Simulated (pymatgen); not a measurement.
# Simulated X-ray powder pattern of CrB₂

CrB₂ is hexagonal, space group P6/mmm (No. 191). What is shown is a simulation from the crystal structure: Mo Kα₁ radiation (0.7093 Å), from 2° to 60°, kinematic theory, the atoms at rest. Only the 25 strongest lines are included.

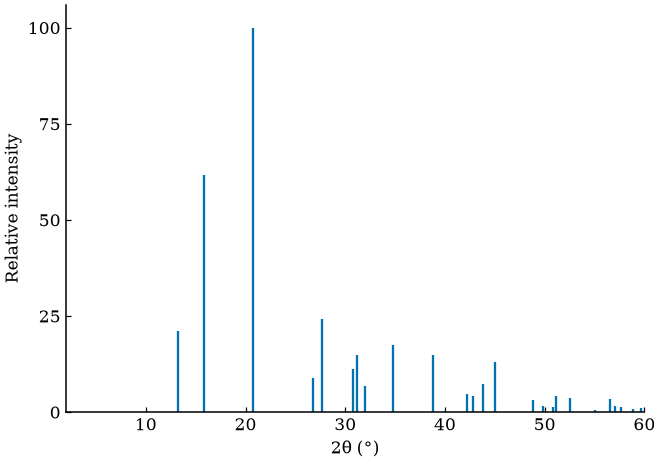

## Read from the plot

1. Which spacing of lattice planes gives the strongest line?
2. Where would the line at 15.85° stand with Cr Kα radiation (2.291 Å)?
3. (100) stands at 15.85° and (001) at 13.27°. What are a and c of this hexagonal cell?

## Answers

1. d = λ / (2 sin θ) = 0.7093 / (2 × sin 10.365°) = 1.971 Å; the planes are (101).
2. The spacing stays at 2.572 Å, so sin θ = 2.291 / (2 × 2.572) = 0.4454 and 2θ = 52.9°.
3. (100) gives a = d√(4(h² + hk + k²)/3) = 2.572 × 1.155 = 2.97 Å; (001) gives c = d = 3.070 Å.

Cost of the run (pymatgen, X-ray powder pattern, CrB2): 1.8 s of wall time on 1 thread of AMD EPYC 9R14 (Zen 4), shared host.
